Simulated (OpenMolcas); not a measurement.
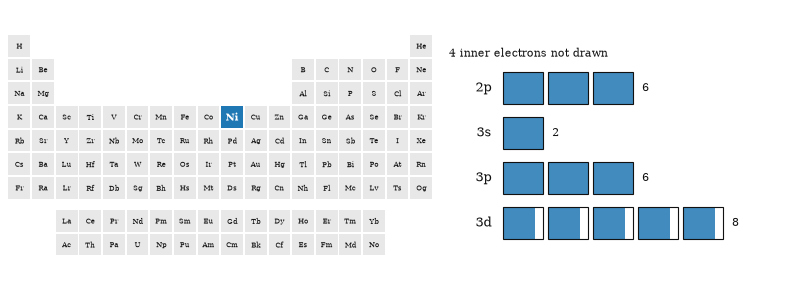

Figure 1. Left, the place of nickel in the periodic table; right, the outer shells of the leading configuration of the lowest level: a box for each of the 2l + 1 orbitals, shaded by the share of the shell that is filled, with the electron count at the right.

Run report: Ni²⁺, multiconfigurational calculation

System: Ni²⁺, among 8 point charges of −1 e at 1.63 Å, cube (Oh), whose field is part of the energies.
Method: state-averaged CASSCF, active space 8 electrons in the shell 3d, basis ANO-RCC-VDZP, DKH2 scalar Hamiltonian, spin-orbit coupling by RASSI with atomic mean-field integrals (OpenMolcas).

**Input file**
```
&GATEWAY
Coord
1

Ni 0.0 0.0 0.0
Basis=ANO-RCC-VDZP
Group=XYZ
NoMove
AngMom=0.0 0.0 0.0
AMFI
XField
4 Angstrom 0
0.941081 0.941081 0.941081 -1.000000
0.941081 0.941081 -0.941081 -1.000000
0.941081 -0.941081 0.941081 -1.000000
0.941081 -0.941081 -0.941081 -1.000000
&SEWARD
&RASSCF
FileOrb=start.orb
Symmetry=1
Spin=3
nActEl=8 0 0
Inactive=3 6
Ras2=5 0
CIRoot=10 10 1
SDav=10
CIMx=300
Iter=120 100
PrWF=0.3
OrbListing=Nothing
MaxOrb=0
>>> COPY $Project.JobIph JOB001
&RASSCF
FileOrb=start.orb
Symmetry=1
Spin=1
nActEl=8 0 0
Inactive=3 6
Ras2=5 0
CIRoot=15 15 1
SDav=15
CIMx=300
Iter=120 100
PrWF=0.3
OrbListing=Nothing
MaxOrb=0
>>> COPY $Project.JobIph JOB002
&RASSI
NrOfJobIphs=2 10 15
1 2 3 4 5 6 7 8 9 10
1 2 3 4 5 6 7 8 9 10 11 12 13 14 15
IphNames
JOB001
JOB002
EJob
SpinOrbit
DIPRint=1.0
SOCoupling=1000.0
Subsets=2
Property=9
'ANGMOM' 1 'ANGMOM' 2 'ANGMOM' 3 'MLTPL  1' 1 'MLTPL  1' 2 'MLTPL  1' 3
'AMFI' 1 'AMFI' 2 'AMFI' 3
SOProperty=3
'ANGMOM' 1 'ANGMOM' 2 'ANGMOM' 3
```

The file start.orb holds starting orbitals from an earlier step. A driver script formed the levels outside the program, from RASSI's spin-orbit matrix and the active-space energies, averaged over the components of each term or state.

Launched with:
```bash
OMP_NUM_THREADS=1 MOLCAS_MEM=1689 MOLCAS_PROJECT=a pymolcas a.inp > a.log  # once for each step of the input, in one work folder
```

**Output (extracts)**
```
--- SEWARD ---
Basis set label: NI.ANO-RCC...5S4P2D1F.

      Electronic valence basis set:
      ------------------
      Associated Effective Charge  28.000000 au
      Associated Actual Charge     28.000000 au
      Nuclear Model: Point charge

      Shell  nPrim  nBasis  Cartesian Spherical Contaminant
         s      21       5        X
         p      15       4        X
         d      10       2                 X
         f       6       1                 X
                  Relativistic Douglas-Kroll-Hess integrals:
                    - DKH order of Hamiltonian: 2
                    - DKH order of Properties : 0
                  Atomic mean-field integrals
--- RASSCF ---
Wave function specifications:
      -----------------------------

      Number of closed shell electrons          18
      Number of electrons in active shells       8
      Max number of holes in RAS1 space          0
      Max nr of electrons in RAS3 space          0
      Number of inactive orbitals                9
      Number of active orbitals                  5
      Number of secondary orbitals              20
      Spin quantum number                      1.0
      State symmetry                             1
Orbital specifications:
      -----------------------

      Symmetry species                           1   2
                                                ag  au
      Frozen orbitals                            0   0
      Inactive orbitals                          3   6
      Active orbitals                            5   0
      RAS1 orbitals                              0   0
      RAS2 orbitals                              5   0
      RAS3 orbitals                              0   0
      Secondary orbitals                         7  13
      Deleted orbitals                           0   0
      Number of basis functions                 15  19
      Number of CSFs                            10
      Number of root(s) required                10
      Iter CI   SX   CI       RASSCF       Energy    max ROT     max BLB   max BLB  Level Ln srch  Step   QN
          iter iter root      energy       change     param      element    value   shift minimum  type update
 Nr of preliminary CI iterations:   1
      Total energies have been shifted. Add                -1000.00 au
        1   1    6    0  -523.30679265    0.00E+00  -7.53E-02    4  11 1  3.07E-01*  0.37   0.00    SX    NO
        2   1    6    0  -523.34604271   -3.93E-02*  4.41E-02    6  12 2  2.29E-01*  0.63   0.00    SX    NO
        3   1    6    0  -523.36531211   -1.93E-02* -2.72E-02    6  12 2 -1.22E-01*  0.45   0.00    SX    NO
        4   1    6    0  -523.37087758   -5.57E-03*  1.88E-02    6  12 2  8.62E-02*  0.57   0.00    SX    NO
        5   1    6    0  -523.37386041   -2.98E-03* -6.85E-03    6  12 2 -5.66E-02*  0.49   0.61    QN   YES
        6   1    5    0  -523.37601369   -2.15E-03* -2.53E-04    5  12 1  1.25E-03*  0.52   1.01    QN   YES
        7   1    4    0  -523.37601579   -2.09E-06* -1.32E-04    6  13 1 -5.48E-04*  0.52   1.52    LS   YES
        8   1    4    0  -523.37601606   -2.78E-07*  1.05E-04    6  13 1 -4.64E-04*  0.52   1.00    QN   YES
        9   1    4    0  -523.37601620   -1.41E-07*  2.01E-05    4  10 2  9.37E-05   0.52   1.21    QN   YES
       10   1    3    0  -523.37601621   -4.63E-09  -7.47E-07    5  11 2  5.95E-06   0.52   1.02    QN   YES
      Convergence after 10 iterations
       11   1    3    0  -523.37601621   -2.25E-11  -7.47E-07    4  10 2  9.85E-07   0.52   1.02    QN   YES
      Natural orbitals and occupation numbers for root  1
      sym 1:   1.976275   1.023725   2.000000   1.023725   1.976275
      Natural orbitals and occupation numbers for root  2
      sym 1:   1.018596   1.981404   1.981404   1.018596   2.000000
      Natural orbitals and occupation numbers for root  3
      sym 1:   1.069263   1.069263   2.000000   1.930737   1.930737
::    RASSCF root number  1 Total energy:  -1523.41630979
::    RASSCF root number  2 Total energy:  -1523.41630979
::    RASSCF root number  3 Total energy:  -1523.41630979
::    RASSCF root number  4 Total energy:  -1523.39798133
::    RASSCF root number  5 Total energy:  -1523.39798133
::    RASSCF root number  6 Total energy:  -1523.39798133
::    RASSCF root number  7 Total energy:  -1523.37551388
::    RASSCF root number  8 Total energy:  -1523.31392495
::    RASSCF root number  9 Total energy:  -1523.31392495
::    RASSCF root number 10 Total energy:  -1523.31392495
--- RASSCF ---
Wave function specifications:
      -----------------------------

      Number of closed shell electrons          18
      Number of electrons in active shells       8
      Max number of holes in RAS1 space          0
      Max nr of electrons in RAS3 space          0
      Number of inactive orbitals                9
      Number of active orbitals                  5
      Number of secondary orbitals              20
      Spin quantum number                      0.0
      State symmetry                             1
Orbital specifications:
      -----------------------

      Symmetry species                           1   2
                                                ag  au
      Frozen orbitals                            0   0
      Inactive orbitals                          3   6
      Active orbitals                            5   0
      RAS1 orbitals                              0   0
      RAS2 orbitals                              5   0
      RAS3 orbitals                              0   0
      Secondary orbitals                         7  13
      Deleted orbitals                           0   0
      Number of basis functions                 15  19
      Number of CSFs                            15
      Number of root(s) required                15
      Iter CI   SX   CI       RASSCF       Energy    max ROT     max BLB   max BLB  Level Ln srch  Step   QN
          iter iter root      energy       change     param      element    value   shift minimum  type update
 Nr of preliminary CI iterations:   1
      Total energies have been shifted. Add                -1000.00 au
        1   1    3    0  -523.29170965    0.00E+00  -2.82E-03    8  15 1 -1.10E-02*  0.52   0.00    SX    NO
        2   1    5    0  -523.29180518   -9.55E-05*  1.37E-03    6  12 2 -9.47E-03*  0.51   0.00    SX    NO
        3   1    5    0  -523.29182704   -2.19E-05* -1.04E-03    6  12 2  4.18E-03*  0.52   0.00    SX    NO
        4   1    5    0  -523.29183585   -8.81E-06* -6.93E-04    6  12 2 -3.40E-03*  0.51   0.00    SX    NO
        5   1    5    0  -523.29183981   -3.96E-06* -2.81E-04    6  12 2  2.18E-03*  0.51   0.59    LS   YES
        6   1    3    0  -523.29184324   -3.42E-06*  9.73E-06    6  12 2 -7.93E-05   0.51   1.00    QN   YES
        7   1    3    0  -523.29184324   -6.28E-09  -4.40E-06    6  12 2 -2.03E-05   0.51   1.40    QN   YES
      Convergence after  7 iterations
        8   1    3    0  -523.29184324   -5.96E-10  -4.40E-06    8  15 1  2.72E-06   0.51   1.40    QN   YES
      Natural orbitals and occupation numbers for root  1
      sym 1:   1.998779   1.254089   1.355504   1.643180   1.748447
      Natural orbitals and occupation numbers for root  2
      sym 1:   1.614347   1.184717   1.992766   1.383214   1.824956
      Natural orbitals and occupation numbers for root  3
      sym 1:   1.307452   1.752114   1.249561   1.999446   1.691427
::    RASSCF root number  1 Total energy:  -1523.33721060
::    RASSCF root number  2 Total energy:  -1523.33721060
::    RASSCF root number  3 Total energy:  -1523.33721060
::    RASSCF root number  4 Total energy:  -1523.33197240
::    RASSCF root number  5 Total energy:  -1523.33197240
::    RASSCF root number  6 Total energy:  -1523.29422654
::    RASSCF root number  7 Total energy:  -1523.29422654
::    RASSCF root number  8 Total energy:  -1523.29422654
::    RASSCF root number  9 Total energy:  -1523.28548277
::    RASSCF root number 10 Total energy:  -1523.28548277
::    RASSCF root number 11 Total energy:  -1523.28548277
::    RASSCF root number 12 Total energy:  -1523.28314040
::    RASSCF root number 13 Total energy:  -1523.27899897
::    RASSCF root number 14 Total energy:  -1523.27899897
::    RASSCF root number 15 Total energy:  -1523.12180579
--- RASSI ---
SPIN-FREE ENERGIES:
  (Shifted by EMIN (a.u.) =      -1523.4163097897)

 SF State       Relative EMIN(au)   Rel lowest level(eV)    D:o, cm**(-1)      L_eff

     1             0.0000000000        0.0000000000              0.0000         3.0
     2             0.0000000000        0.0000000000              0.0000         3.0
     3             0.0000000000        0.0000000000              0.0000         3.0
     4             0.0183284608        0.4987428272           4022.6322         3.0
     5             0.0183284608        0.4987428272           4022.6322         3.0
     6             0.0183284608        0.4987428272           4022.6322         3.0
     7             0.0407959144        1.1101133847           8953.6683         3.0
    11             0.0790991867        2.1523985222          17360.2649         2.1
    12             0.0790991867        2.1523985222          17360.2649         2.1
    13             0.0790991867        2.1523985222          17360.2649         2.1
    14             0.0843373920        2.2949373492          18509.9180         2.4
    15             0.0843373920        2.2949373492          18509.9180         2.4
    10             0.1023848370        2.7860333448          22470.8744         1.0
     8             0.1023848370        2.7860333448          22470.8744         1.0
     9             0.1023848370        2.7860333448          22470.8744         1.0
    16             0.1220832505        3.3220544832          26794.1764         3.9
    17             0.1220832505        3.3220544832          26794.1764         3.9
    18             0.1220832505        3.3220544832          26794.1764         3.9
    19             0.1308270219        3.5599846241          28713.2124         4.0
    20             0.1308270219        3.5599846241          28713.2124         4.0
    21             0.1308270219        3.5599846241          28713.2124         4.0
    22             0.1331693921        3.6237237657          29227.3032         4.0
    23             0.1373108163        3.7364176587          30136.2408         3.7
    24             0.1373108163        3.7364176587          30136.2408         3.7
    25             0.2945039981        8.0138620437          64636.1564         0.2
     Dipole printing threshold changed to   1.00000000E+00
Eigenvalues of complex Hamiltonian:
   -----------------------------------
  (Shifted by EMIN (a.u.) =      -1523.4163097897)

 SO State       Relative EMIN(au)   Rel lowest level(eV)    D:o, cm**(-1)     J-value

     1            -0.0047427831        0.0000000000              0.0000         3.2
     2            -0.0028321234        0.0519917016            419.3414         2.8
     3            -0.0028321234        0.0519917016            419.3414         3.0
     4            -0.0028321234        0.0519917016            419.3414         3.2
     5             0.0005793675        0.1448230965           1168.0770         2.8
     6             0.0005793675        0.1448230965           1168.0770         2.6
     7             0.0017168276        0.1757749626           1417.7207         2.4
     8             0.0017168276        0.1757749626           1417.7207         2.4
     9             0.0017168276        0.1757749626           1417.7207         2.4
    10             0.0179530078        0.6175839343           4981.1504         2.5
    11             0.0179530078        0.6175839343           4981.1504         2.5
    12             0.0179530078        0.6175839343           4981.1504         2.7
    13             0.0185469870        0.6337469298           5111.5137         2.5
    14             0.0185469870        0.6337469298           5111.5137         2.5
    15             0.0185469870        0.6337469298           5111.5137         2.7
    16             0.0189433759        0.6445332216           5198.5110         2.2
    17             0.0189433759        0.6445332216           5198.5110         2.3
    18             0.0199225829        0.6711788037           5413.4221         2.4
    19             0.0414256095        1.2563059640          10132.7910         2.4
    20             0.0414256095        1.2563059640          10132.7910         2.3
    21             0.0414256095        1.2563059640          10132.7910         2.4
    22             0.0787672523        2.2724238312          18328.3343         1.9
    23             0.0787672523        2.2724238312          18328.3343         1.8
    24             0.0787672523        2.2724238312          18328.3343         1.3
    25             0.0834538694        2.3999531794          19356.9278         2.1
    26             0.0834538694        2.3999531794          19356.9278         1.6
    27             0.1015930166        2.8935445187          23338.0105         1.8
    28             0.1015930166        2.8935445187          23338.0105         1.8
    29             0.1015930166        2.8935445187          23338.0105         1.1
    30             0.1018800089        2.9013539775          23400.9980         2.0
    31             0.1018800089        2.9013539775          23400.9980         1.1
    32             0.1039199296        2.9568630480          23848.7088         0.7
    33             0.1039199296        2.9568630480          23848.7088         0.7
    34             0.1039199296        2.9568630480          23848.7088         1.0
    35             0.1051424907        2.9901306282          24117.0300         0.1
    36             0.1222360786        3.4552708530          27868.6389         3.0
    37             0.1222360786        3.4552708530          27868.6389         3.1
    38             0.1222360786        3.4552708530          27868.6389         3.2
    39             0.1309053835        3.6911746564          29771.3314         2.0
    40             0.1309053835        3.6911746564          29771.3314         3.5
    41             0.1309053835        3.6911746564          29771.3314         3.8
Weights of the five most important spin-orbit-free states for each spin-orbit state.

 SO State  Total energy (au)           Spin-free states, spin, and weights
 -------------------------------------------------------------------------------------------------------
    1        -0.004743       2 1.0  0.3331    3 1.0  0.3331    1 1.0  0.3331   22 0.0  0.0005   10 1.0  0.0000
    2        -0.002832       2 1.0  0.4659    3 1.0  0.4521    1 1.0  0.0597    4 1.0  0.0130    5 1.0  0.0061
    3        -0.002832       1 1.0  0.4848    3 1.0  0.4046    2 1.0  0.0884    6 1.0  0.0102    4 1.0  0.0063
    4        -0.002832       1 1.0  0.4332    2 1.0  0.4234    3 1.0  0.1211    5 1.0  0.0104    6 1.0  0.0088
    5         0.000579       3 1.0  0.5233    2 1.0  0.2013    1 1.0  0.1888    6 1.0  0.0386    5 1.0  0.0313
    6         0.000579       1 1.0  0.4202    2 1.0  0.4076    3 1.0  0.0856    4 1.0  0.0416    5 1.0  0.0253
    7         0.001717       3 1.0  0.4792    2 1.0  0.2957    1 1.0  0.1947    5 1.0  0.0144    4 1.0  0.0122
    8         0.001717       3 1.0  0.4796    1 1.0  0.2669    2 1.0  0.2230    6 1.0  0.0145    4 1.0  0.0143
    9         0.001717       1 1.0  0.5079    2 1.0  0.4508    5 1.0  0.0144    6 1.0  0.0121    3 1.0  0.0108
   10         0.017953       6 1.0  0.4623    5 1.0  0.2986    4 1.0  0.2169    1 1.0  0.0099    2 1.0  0.0074
   11         0.017953       6 1.0  0.4842    4 1.0  0.2779    5 1.0  0.2158    1 1.0  0.0093    3 1.0  0.0065
   12         0.017953       4 1.0  0.4831    5 1.0  0.4634    6 1.0  0.0314    3 1.0  0.0108    2 1.0  0.0084
```

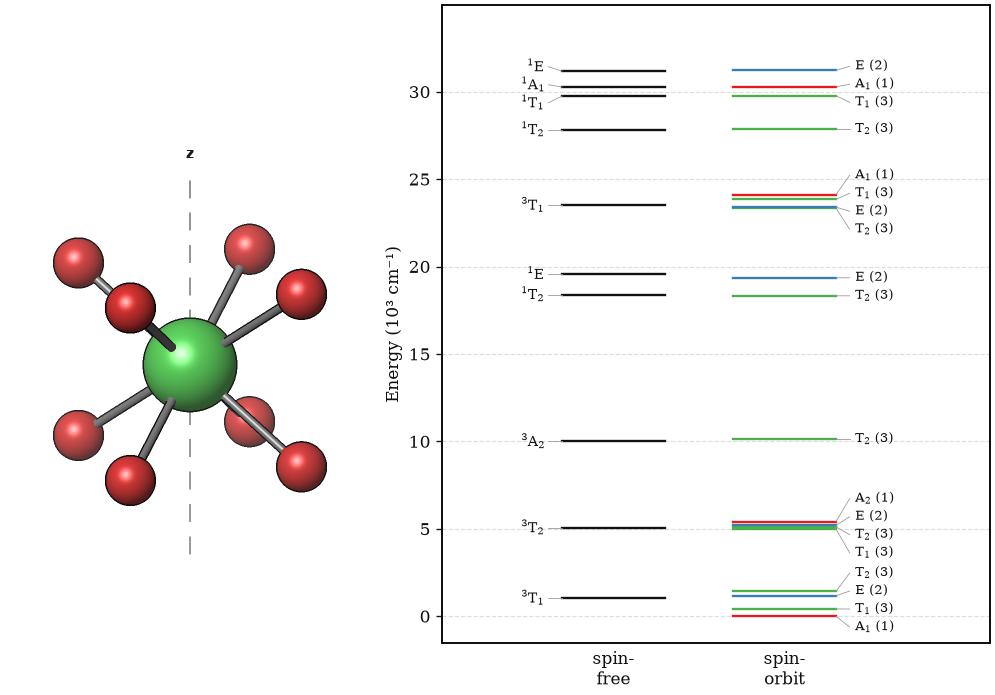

Figure 2. Ni²⁺ (3d⁸) among 8 point charges of −1 e at 1.63 Å, arranged as: cube (Oh), with its levels. Labels give the representation in O, Td, D4 or D3 as the site allows (double group for half-integer spin) where it could be assigned and, in brackets, the degeneracy; spin-free states, where drawn, share the zero of the spin-orbit levels. The ground level is A₁, non-degenerate, 100 % from states of spin multiplicity 3. The next level lies at 419 cm⁻¹ (T₁). The lowest spin-free state is ³T₁, from the free-ion F term; of the same spin there follow at 4,020 cm⁻¹ (³T₂), 8,950 cm⁻¹ (³A₂) and 22,500 cm⁻¹ (³T₁) above it.

**Results in brief**

```tsv
quantity	value
outcome	converged
energy of the lowest spin-free term	−1523.41631 hartree
energy of the lowest spin-orbit level	−1523.42105 hartree
largest spread among components of a term	0.0 cm⁻¹
hardware	1 thread of Arm Neoverse N1, 98 GiB of memory available, shared host
wall time	8.2 s
```

**Remarks**

Without dynamic correlation the splittings between terms come out too large, often by 20 to 50 %. Caveats: point charges lack covalency, field too small at true ligand charges.
